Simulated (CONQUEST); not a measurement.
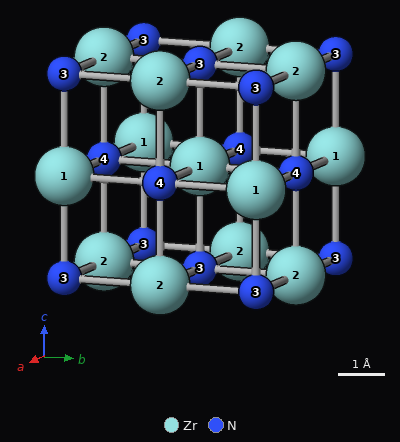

Figure 1. The structure (ball-and-stick view of the cell 2 times as large as that of the calculation, set on its symmetry axes, seen slightly off an axis; atoms are numbered from 1 in the order of the input). Near neighbours in the crystal (not all of them lie inside the picture): Zr has 6 N at 2.30 Å; N has 6 Zr at 2.30 Å.

# ZrN: single-point calculation

ZrN (4 atoms in the cell), computed with Kohn-Sham DFT of a periodic cell, PBE, PseudoDojo NC PBE, no spin polarisation (CONQUEST 1.3).

The structure derives from an entry of the Crystallography Open Database.

The input
```
IO.Title ZrN
IO.Coordinates coords.dat
IO.FractionalAtomicCoords T
IO.Iprint 2
IO.Iprint_init 1
General.NumberOfSpecies 2
General.PseudopotentialType hamann
AtomMove.TypeOfRun static
AtomMove.FullStress T
Grid.GridCutoff 150
DM.SolutionMethod diagon
Diag.MPMesh T
Diag.GammaCentred T
Diag.MPMeshX 8
Diag.MPMeshY 8
Diag.MPMeshZ 6
Diag.kT 0.00183747
minE.SCTolerance 1e-6
SC.MaxIters 100
IO.AtomChargeOutput T
IO.DumpChargeDensity T
IO.DumpTotPot T
%block ChemicalSpeciesLabel
1 91.220 Zr
2 14.010 N
%endblock
```

Run on 1 thread of Intel Xeon (Granite Rapids), 64 GiB of memory available, shared host.

Launch command:
```bash
Conquest
```

The program's output
```
Simulation cell dimensions:     6.1467 a0 x     6.1467 a0 x     8.6927 a0

      Atomic coordinates (a0)
         Atom         X         Y         Z  Species
            1    0.0000    0.0000    4.3464        1
            2    3.0733    3.0733    0.0000        1
            3    0.0000    0.0000    0.0000        2
            4    3.0733    3.0733    4.3464        2

         Monkhorst-Pack mesh:   8 x   8 x   6 gamma-centred
        This calculation includes non-local pseudopotentials,
         with a maximum core radius of      8.21534024

    Job title: ZrN
    Job to be run: static calculation

    Ground state search:
      Support functions represented with PAO basis
      1:1 PAO to SF mapping
      Non-spin-polarised electrons
      Solving for the K matrix using diagonalisation
      Using Fermi-Dirac smearing

    Integration grid size:     36 x   36 x   48

    Integration grid spacing:  0.171 a0 x 0.171 a0 x 0.181 a0

    Number of species:  2
    --------------------------------------------------------
    |   #  mass (au)  Charge (e)  SF Rad (a0)  NSF  Label  |
    --------------------------------------------------------
    |   1     91.220      12.000        8.512   19  Zr     |
    |   2     14.010       5.000        5.795   13  N      |
    --------------------------------------------------------
          SCF tolerance:                 0.00000100
          SCF iterations:               100

    The functional used will be GGA PBE96

           radial cut-off to be used is taken to be max PAO cut-off radius for this species:    8.215340

           greatest ang. mom. for making density from PAOs:  2

           radial cut-off to be used is taken to be max PAO cut-off radius for this species:    5.483972

           greatest ang. mom. for making density from PAOs:  2
    Minimum blocs/proc is      972. Maximum blocs/proc is      972
    set_atom_dens: In set_atomic_density, electrons :      34.000000000000
 matrix_size & matrix_size_padH =           64          64

    Screened ion int: energy:     -87.587017191842 Ha

    new_SC_potl: Starting.  Tolerance:  0.10000E-05

    PulayMixSC: Starting Pulay mixing, A_up =  0.500 A_dn =  0.500
    PulayMixSC: Spin non-polarised calculation.
          Harris-Foulkes Energy            :      -122.340836771658985 Ha
          GroundState Energy (E-(1/2)TS)   :      -122.341057825310870 Ha
          Free Energy (E-TS)               :      -122.341278878962768 Ha
          DFT Total Energy                 :      -121.889880630467928 Ha
          Total number of electrons        :        34.000000000000760
    PulayMixSC: Pulay iteration     1 residual:              0.82452E-02
          Harris-Foulkes Energy            :      -122.289331385733249 Ha
          GroundState Energy (E-(1/2)TS)   :      -122.289607611526904 Ha
          Free Energy (E-TS)               :      -122.289883837320559 Ha
          DFT Total Energy                 :      -121.963628208811372 Ha
          Total number of electrons        :        34.000000565219828
    PulayMixSC: Pulay iteration     2 residual:              0.80335E-02
          Harris-Foulkes Energy            :      -122.207536297724218 Ha
          GroundState Energy (E-(1/2)TS)   :      -122.207812301550746 Ha
          Free Energy (E-TS)               :      -122.208088305377274 Ha
          DFT Total Energy                 :      -122.206834289960781 Ha
          Total number of electrons        :        34.000000214295575
    PulayMixSC: Pulay iteration     3 residual:              0.99127E-03
          Harris-Foulkes Energy            :      -122.209048027175299 Ha
          GroundState Energy (E-(1/2)TS)   :      -122.209369419084709 Ha
          Free Energy (E-TS)               :      -122.209690810994104 Ha
          DFT Total Energy                 :      -122.201728370456138 Ha
          Total number of electrons        :        34.000003291737784
    PulayMixSC: Pulay iteration     4 residual:              0.98423E-03
          Harris-Foulkes Energy            :      -122.206978193257214 Ha
          GroundState Energy (E-(1/2)TS)   :      -122.207264779992755 Ha
          Free Energy (E-TS)               :      -122.207551366728296 Ha
          DFT Total Energy                 :      -122.206920184012361 Ha
          Total number of electrons        :        34.000002206902131
    PulayMixSC: Pulay iteration     5 residual:              0.87279E-04
          Harris-Foulkes Energy            :      -122.206961432926732 Ha
          GroundState Energy (E-(1/2)TS)   :      -122.207245616984650 Ha
          Free Energy (E-TS)               :      -122.207529801042583 Ha
          DFT Total Energy                 :      -122.206958565433851 Ha
          Total number of electrons        :        34.000000053908487
    PulayMixSC: Pulay iteration     6 residual:              0.19853E-04
          Harris-Foulkes Energy            :      -122.206961141765078 Ha
          GroundState Energy (E-(1/2)TS)   :      -122.207244780069772 Ha
          Free Energy (E-TS)               :      -122.207528418374466 Ha
          DFT Total Energy                 :      -122.206961058066085 Ha
          Total number of electrons        :        34.000000813343036
    PulayMixSC: Pulay iteration     7 residual:              0.39234E-05
          Harris-Foulkes Energy            :      -122.206962120354035 Ha
          GroundState Energy (E-(1/2)TS)   :      -122.207245627850654 Ha
          Free Energy (E-TS)               :      -122.207529135347272 Ha
          DFT Total Energy                 :      -122.206962120249074 Ha
          Total number of electrons        :        33.999999425731602
    PulayMixSC: Pulay iteration     8 residual:              0.11881E-06
    PulayMixSC: Reached SCF tolerance of  0.11881E-06 after      8 iterations
      | Number of electrons      =        33.999999
      |* band energy as 2Tr[K.H] =       -32.028399191872097 Ha
      |  screened ion-ion energy =       -87.587017191841994 Ha
      |  Ha correction           =         0.134660789093563 Ha
      |  XC correction           =        -2.726210552890384 Ha
      | GS Energy as E-(1/2)TS   =      -122.207245627850654 Ha
      | Free Energy as E-TS      =      -122.207529135347272 Ha
      |* Harris-Foulkes energy   =      -122.206962120354035 Ha
      |* DFT total energy        =      -122.206962120249074 Ha
      |  estimated accuracy      =        -0.000000000104961 Ha

    force: Forces on atoms (Ha/a0)
    force:  Atom   X              Y              Z
    force:     1   0.0000000000   0.0000000000   0.0000000000
    force:     2   0.0000000000  -0.0000000000  -0.0000000000
    force:     3   0.0000000000  -0.0000000000  -0.0000000000
    force:     4   0.0000000000   0.0000000000  -0.0000000000

    force: Maximum force :        0.00000000(Ha/a0) on atom         1 in z direction
    force: Force Residual:        0.00000000 Ha/a0
    force: Total stress:         -0.57996820     0.00000000     0.00000000 GPa
                             0.00000000    -0.57996820     0.00000000
                             0.00000000     0.00000000    -1.45589813
    force: Average pressure:      0.87194485 GPa

    force: Finished force
    get_E_and_F: Change in energy during last step of electronic optimisation: -0.97859E-06

    BIBLIOGRAPHY: Please consider citing the following references in the conquest.bib file

    CONQUEST:         Bowler2002pt, Miyazaki2004, Nakata2020
    Basis:            Bowler2019
    DM:               Bowler:2006xr
    Pseudopotentials: Hamann2013, Bowler2019
    XC functional:    Perdew1996
```

File coords.dat
```
    6.1466955228     0.0000000000     0.0000000000
    0.0000000000     6.1466955228     0.0000000000
    0.0000000000     0.0000000000     8.6927401733
4
  0.0000000000   0.0000000000   0.5000000000 1 T T T
  0.5000000000   0.5000000000   0.0000000000 1 T T T
  0.0000000000   0.0000000000   0.0000000000 2 T T T
  0.5000000000   0.5000000000   0.5000000000 2 T T T
```

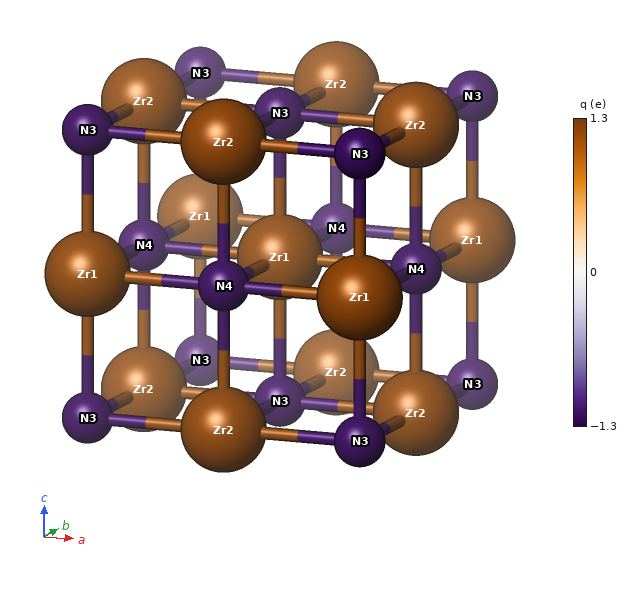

Figure 2. Mulliken charges, as the colour of each atom (ball-and-stick view of the cell 2 times as large as that of the calculation, set on its symmetry axes, seen slightly off an axis; atoms are numbered from 1 in the order of the input). By element: Zr +1.20 and N −1.20 e.

Summary

- outcome: converged
- space group (tolerance 0.01 Å): Fm-3m (225)
- electrons treated: 34
- free energy: −3325.4363 eV
- Fermi energy: −6.363 eV
- gap on the k-point mesh: none (metallic)
- pressure: 0.87 GPa
- largest force (length of the vector): under 0.001 eV/Å
- wall time: 2.1 min
- peak memory: 0.91 GiB
